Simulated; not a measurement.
Single-point calculation of Ti$_{3}$AlC$_{2}$

System: Ti$_{3}$AlC$_{2}$ (12 atoms in the cell).
Method: DFT, PBE, plane waves, PAW, no spin polarisation.

The structure derives from an entry of the Crystallography Open Database.

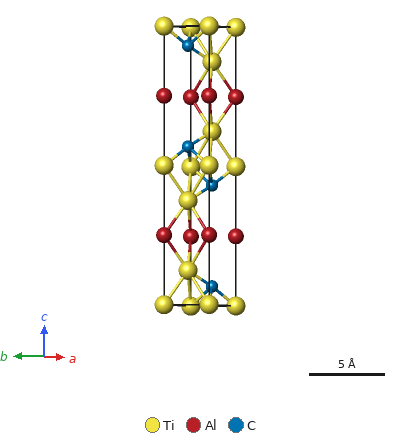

**Figure 1.** The input geometry (ball-and-stick view of the cell of the calculation, seen at an oblique angle).

### Key numbers

| quantity | value |
| --- | --- |
| outcome | converged |
| space group (tolerance 0.01 Å) | P6₃/mmc (194) |
| electrons treated | 94 |
| free energy | −17074.8609 eV |
| Fermi energy | 12.605 eV |
| gap on the k-point mesh | none (metallic) |
| pressure | 0.00 GPa |
| largest force (length of the vector) | under 0.001 eV/Å |
| hardware | 1 thread of Intel Xeon @ 2.50GHz (Skylake/Cascade Lake), 192 GiB of memory available, shared host |
| wall time | 55 s |
| peak memory | 0.73 GiB |

### Remarks

These settings are looser than, or depart from, a standard set-up, so the numbers are not reference values for this system. Results for this metal are sensitive to the k-point mesh. The program warns: the cutoff is below the recommended one.

### Input file
```yaml
crystal:
  lattice:
    - [3.0414586996, 0.0, 0.0]
    - [-1.5207293498, 2.6339804984, 0.0]
    - [0.0, 0.0, 18.7319393513]
  atoms:
    - { symbol: Ti, position: [0.0, 0.0, 0.0] }
    - { symbol: Ti, position: [0.0, 0.0, 0.5] }
    - { symbol: Ti, position: [0.3333333333, 0.6666666667, 0.1247795578] }
    - { symbol: Ti, position: [0.6666666667, 0.3333333333, 0.6247795578] }
    - { symbol: Ti, position: [0.3333333333, 0.6666666667, 0.3752204422] }
    - { symbol: Ti, position: [0.6666666667, 0.3333333333, 0.8752204422] }
    - { symbol: Al, position: [0.0, 0.0, 0.25] }
    - { symbol: Al, position: [0.0, 0.0, 0.75] }
    - { symbol: C, position: [0.3333333333, 0.6666666667, 0.5688656022] }
    - { symbol: C, position: [0.6666666667, 0.3333333333, 0.0688656022] }
    - { symbol: C, position: [0.3333333333, 0.6666666667, 0.9311343978] }
    - { symbol: C, position: [0.6666666667, 0.3333333333, 0.4311343978] }
basis:
  ecutwfc: 240.0
kpoints:
  mp_grid: { grid: [15, 15, 2] }
  band_path:
    path:
      - [[0.0, 0.0, 0.0], [0.5, 0.0, 0.0], [0.33333333, 0.33333333, 0.0], [0.0, 0.0, 0.0], [0.0, 0.0, 0.5], [0.5, 0.0, 0.5], [0.33333333, 0.33333333, 0.5], [0.0, 0.0, 0.5]]
      - [[0.5, 0.0, 0.5], [0.5, 0.0, 0.0]]
      - [[0.33333333, 0.33333333, 0.5], [0.33333333, 0.33333333, 0.0]]
    npoints: 10
hamiltonian:
  xc: pbe
scf:
  occupations: { method: fermi_dirac, width: 0.15 }
  n_extra_bands: 30
output:
  forces: true
  stress: true
  eigenvalues: true
  populations: true
  dos: { projected: true, de: 0.02, nscf_kmesh: { grid: [23, 23, 3] } }
  bader: false
  write_density: true
  write_potential: true
  elf: true
  volumetric_format: npy
```

Launched with:
```bash
dft run input.yaml --threads 1 --pin off --max-ram 2560MiB --backend cpu --events-out ev --progress --plain --runs-dir out
```

### Output
```
Warning: basis.ecutwfc = 240 eV is below the records' recommended 420 eV, and the density's cutoff is lower with it unless basis.ecutrho_ratio is high enough to keep the records' density cutoff: compare with a run at a higher cutoff
scf.n_extra_bands = 30 over 47 filled bands (N_el = 94.0): the run solves 77 bands
Engine: dft, x86_64-unknown-linux-gnu
Pseudopotentials: kind: paw
Pseudopotential: Ti, paw, valence charge 12, recommended cutoff 420 eV (normal), Ti.paw
Pseudopotential: Al, paw, valence charge 3, recommended cutoff 420 eV (normal), Al.paw
Pseudopotential: C, paw, valence charge 4, recommended cutoff 420 eV (normal), C.paw
Functional definition: PBE
  parameter kappa = 0.804
  parameter beta = 0.06672455060314922
  exchange = pbe_x(kappa = kappa, mu = beta*pi^2/3)
  correlation = pbe_c(beta = beta)
Crystal: 12 atoms, lattice volume = 150.064 Å³
Basis set: ecut = 240 eV, 1259 PW (Γ), exchange–correlation on 32×32×192 points (8 copies of the dense FFT grid, shifted against one another)
Bands: 77, of which v1, the nominal top of the filled ones, is band 47 counted from 1 (46 counted from 0)
Symmetry: 24 space group operations
Space group: P63/mmc (ITA 194), of the structure as read, at distance tolerance 5.3e-5 Å
k-points: 54 of 450
Non-local potential: Ti, projectors of the file, l = 0: 3, l = 1: 2, l = 2: 3, l = 3: 1
Non-local potential: Al, projectors of the file, l = 0: 2, l = 1: 2, l = 2: 1
Non-local potential: C, projectors of the file, l = 0: 2, l = 1: 2, l = 2: 1
PAW form: soft (Blöchl's): semilocal exchange-correlation on the pseudo side does not see the compensation charge
PAW one-centre angular grid: Ti, 590 points (default); XC on 64 Gauss nodes
PAW one-centre angular grid: Al, 110 points (default); XC on 64 Gauss nodes
PAW one-centre angular grid: C, 110 points (default); XC on 64 Gauss nodes
Initial density: superposition of atomic densities (neutral atoms: chi_scale 0, normalization atom), corrected by the library's trained network
Initial wavefunctions: pseudopotential atomic-orbital guess
Functional: x = pbe(κ = 0.804, μ = 0.2195149727645171), c = pbe(β = 0.06672455060314922)
SCF iter   1: F=—  HF=-17075.276128 eV  |F-HF|=—  |Δ(HF+E_count)|=         —  Δρ=3.04e-2  dr2=6.63e-1  ethr=1.77e-3  ⟨swp⟩=5.1  Hψ=16290  notcnv=0  defer=158
preconditioner: auto → Kerker (q_TF=auto, 2.524 Å⁻¹)  [metal: Δε(μ)=0.051 eV  Ē_g=7.963 eV  σ=0.150 eV  W_gap=0.09  n_scr=44 (ndim 8)  ℏωp=20.6 eV  f_vac=0.000  D(μ)=3.71/eV (n_scr^D=12)]
SCF iter   2: F=—  HF=-17074.901740 eV  |F-HF|=—  |Δ(HF+E_count)|=   3.74e-1  Δρ=1.30e-2  dr2=8.97e-2  ethr=7.05e-4  ⟨swp⟩=3.2  Hψ=8419  notcnv=0  defer=262
SCF iter   3: F=—  HF=-17074.861420 eV  |F-HF|=—  |Δ(HF+E_count)|=   4.03e-2  Δρ=2.28e-3  dr2=5.59e-3  ethr=9.54e-5  ⟨swp⟩=2.0  Hψ=7782  notcnv=0  defer=262
SCF iter   4: F=—  HF=-17074.861588 eV  |F-HF|=—  |Δ(HF+E_count)|=   1.68e-4  Δρ=2.26e-4  dr2=5.64e-5  ethr=5.95e-6  ⟨swp⟩=2.4  Hψ=4925  notcnv=0  defer=262
SCF iter   5: F=—  HF=-17074.860940 eV  |F-HF|=—  |Δ(HF+E_count)|=   6.48e-4  Δρ=5.40e-5  dr2=4.43e-6  ethr=6.00e-8  ⟨swp⟩=2.6  Hψ=6023  notcnv=0  defer=262
SCF iter   6: F=—  HF=-17074.860939 eV  |F-HF|=—  |Δ(HF+E_count)|=   5.50e-7  Δρ=1.12e-5  dr2=4.26e-7  ethr=4.72e-9  ⟨swp⟩=2.2  Hψ=4583  notcnv=0  defer=262
SCF iter   7: F=-17074.860939 eV  HF=-17074.860939 eV  |F-HF|=6.65e-8  |Δ(HF+E_count)|=   7.83e-8  Δρ=3.67e-6  dr2=7.18e-8  ethr=1.06e-10  ⟨swp⟩=12.3  Hψ=20542  notcnv=0
SCF 1 converged in 7 iterations: F = -17074.860939 eV  dr2 = 7.18e-8
  greatest PAW one-centre occupation: 1.033 electrons in one spin orbital (limit 2), on the Ti atom at site 4 (counted from 0), in its partial waves of l = 1
```

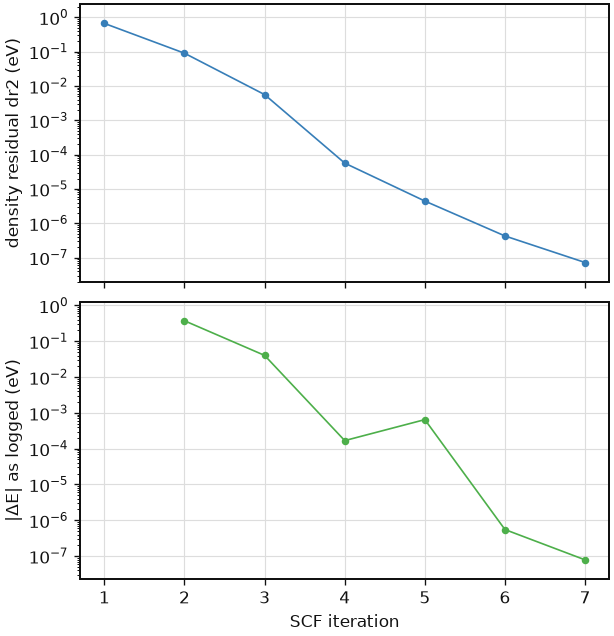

**Figure 2.** Convergence of the self-consistent field: density residual dr2 and size of the energy change against the SCF iteration. The residual falls at every step.

```
NSCF: frozen V_eff on 93 k-points
NSCF: frozen V_eff on 112 k-points
SCF converged after 7 iterations
Free energy (F): -17074.860939 eV
Harris-Foulkes:  -17074.860939 eV  (|F-HF|=6.65e-8)
Internal energy: -17074.557357 eV  (E = F + TS)
E sigma→0 (E₀):  -17074.709148 eV
Entropy (-TS):   -0.303582 eV (-25.299 meV/atom)
Fermi energy:    12.604757 eV
--- Per-component energies (eV) ---
  E_band       = -881.912095
  E_kinetic    = 2078.386671
  E_local      = -9198.768689  (includes V_loc(G=0)·N_el)
  E_nonlocal   = 154.021563
  E_hartree    = 4106.604825
  E_xc         = -874.227588
  E_vxc        = -1051.559334  (∫ρ·V_xc dr)
  E_paw        = -7616.618431  (= ΣΔE_a)
  E_vpaw       = -1077.240409  (= ΣTr[D̂ρ^β])
  E_aug_tail   = 0.013039  (compensation charges beyond the density's cutoff)
  E_ewald      = -5723.968747
  E_smearing   = -0.303582  (= −TS)
  E_closure    = 0.000000  (closes the sum)
  Σ components = -17074.860939   (vs F -17074.860939, Δ=0.00e0)
--- Forces (eV/Å), atoms counted from 1 ---
  atom   1  Ti    -0.00000000     0.00000000     0.00000000
  atom   2  Ti     0.00000000    -0.00000000     0.00000000
  atom   3  Ti     0.00000000    -0.00000000    -0.00006589
  atom   4  Ti     0.00000000     0.00000000    -0.00006589
  atom   5  Ti    -0.00000000    -0.00000000     0.00006589
  atom   6  Ti    -0.00000000     0.00000000     0.00006589
  atom   7  Al     0.00000000     0.00000000     0.00000000
  atom   8  Al     0.00000000    -0.00000000     0.00000000
  atom   9  C      0.00000000    -0.00000000    -0.00018463
  atom  10  C     -0.00000000     0.00000000    -0.00018463
  atom  11  C      0.00000000    -0.00000000     0.00018463
  atom  12  C      0.00000000     0.00000000     0.00018463
  max |Σ_I F_I| component: 1.48e-16 eV/Å
--- Stress (GPa, compression-positive) ---
       -0.004854       0.000000       0.000000
        0.000000      -0.004854       0.000000
        0.000000       0.000000       0.009246
  P = ⅓ Tr σ = -0.0002 GPa (-0.002 kbar)
--- Band table (eV; the first three rows and the last of 54) ---
  k-point 0: bands = ["-44.5154", "-44.5146", "-44.4262", "-44.4243", "-44.4023", "-44.4023", "-20.9038", "-20.8611", "-20.6384", "-20.6105", "-20.4430", "-20.4356", "-20.4356", "-20.4093", "-20.4042", "-20.4042", "-20.3648", "-20.3648", "-20.3631", "-20.3631", "-20.3437", "-20.3437", "-20.3422", "-20.3422", "0.5532", "0.5773", "1.9849", "2.0468", "4.7603", "4.9800", "6.9212", "7.3764", "9.0873", "9.8513", "9.8513", "9.8570", "9.8570", "9.9512", "10.6326", "11.0066", "11.0066", "11.0116", "11.0116", "11.2592", "13.2240", "13.2295", "13.2295", "13.2384", "13.2384", "13.2729", "14.2774", "14.2774", "14.2991", "14.2991", "14.4226", "14.4226", "14.5019", "14.5019", "15.5168", "15.5168", "15.5369", "15.5369", "16.2116", "16.4649", "16.8021", "16.8825", "17.5796", "17.9336", "17.9348", "17.9348", "17.9844", "17.9844", "20.0216", "20.0216", "20.1049", "20.1049", "21.4179"]
  k-point 1: bands = ["-44.5149", "-44.5149", "-44.4248", "-44.4248", "-44.4012", "-44.4012", "-20.8633", "-20.8633", "-20.6304", "-20.6304", "-20.4380", "-20.4380", "-20.4112", "-20.4112", "-20.4112", "-20.4112", "-20.3442", "-20.3442", "-20.3442", "-20.3442", "-20.3382", "-20.3382", "-20.3382", "-20.3382", "0.5654", "0.5654", "2.0206", "2.0206", "4.8658", "4.8658", "7.1501", "7.1501", "9.4562", "9.4562", "9.8698", "9.8698", "9.8698", "9.8698", "11.0017", "11.0017", "11.0237", "11.0237", "11.0237", "11.0237", "13.2108", "13.2108", "13.2436", "13.2436", "13.2436", "13.2436", "14.2868", "14.2868", "14.2868", "14.2868", "14.4955", "14.4955", "14.4955", "14.4955", "15.5865", "15.5865", "15.5865", "15.5865", "16.3029", "16.3029", "16.8308", "16.8308", "17.7604", "17.7604", "17.9753", "17.9753", "17.9753", "17.9753", "20.1103", "20.1103", "20.1103", "20.1103", "21.5812"]
  k-point 2: bands = ["-44.5121", "-44.5114", "-44.4229", "-44.4224", "-44.4002", "-44.3998", "-20.8639", "-20.8507", "-20.6344", "-20.6180", "-20.4592", "-20.4252", "-20.4228", "-20.4221", "-20.4129", "-20.4104", "-20.3644", "-20.3614", "-20.3557", "-20.3529", "-20.3528", "-20.3472", "-20.3453", "-20.3435", "0.6320", "0.6543", "2.0260", "2.0878", "4.8500", "5.0508", "7.0225", "7.4799", "9.0003", "9.6502", "9.8987", "9.9001", "9.9201", "10.1054", "10.4544", "10.8227", "10.9931", "11.0125", "11.0428", "11.2895", "13.1129", "13.1286", "13.2163", "13.2981", "13.3020", "13.3091", "14.0462", "14.1218", "14.2097", "14.2221", "14.4970", "14.4993", "14.6000", "14.6346", "15.5198", "15.5508", "15.5662", "15.5798", "16.3871", "16.7115", "16.7926", "16.8869", "17.6187", "17.9533", "17.9813", "17.9835", "18.0540", "18.2108", "19.9208", "20.0074", "20.0242", "20.1074", "21.7187"]
  k-point 53: bands = ["-44.4337", "-44.4337", "-44.3685", "-44.3685", "-44.3676", "-44.3676", "-20.7591", "-20.7591", "-20.7493", "-20.7493", "-20.7100", "-20.7100", "-20.6048", "-20.6048", "-20.5878", "-20.5878", "-20.5777", "-20.5777", "-20.4872", "-20.4872", "-20.4742", "-20.4742", "-20.4473", "-20.4473", "2.8400", "2.8400", "2.8418", "2.8418", "8.1221", "8.1221", "8.8557", "8.8557", "8.9099", "8.9099", "9.2652", "9.2652", "9.8666", "9.8666", "9.9946", "9.9946", "10.4464", "10.4464", "11.3197", "11.3197", "11.4582", "11.4582", "11.8677", "11.8677", "12.9745", "12.9745", "14.4156", "14.4156", "14.4886", "14.4886", "14.9135", "14.9135", "15.1886", "15.1886", "15.4112", "15.4112", "15.8715", "15.8715", "16.1431", "16.1431", "16.1595", "16.1595", "17.6207", "17.6207", "17.7991", "17.7991", "17.8197", "17.8197", "18.4318", "18.4318", "18.5890", "18.5890", "19.2635"]
--- Löwdin populations: 12 sites ---
  site symbol       q [e]
     0     Ti     11.2405
     1     Ti     11.2405
     2     Ti     11.2989
     3     Ti     11.2989
     4     Ti     11.2989
     5     Ti     11.2989
     6     Al      3.4222
     7     Al      3.4222
     8      C      4.7708
     9      C      4.7708
    10      C      4.7708
    11      C      4.7708
  spilling = 0.004215 (of n_electrons = 94.000000)
```
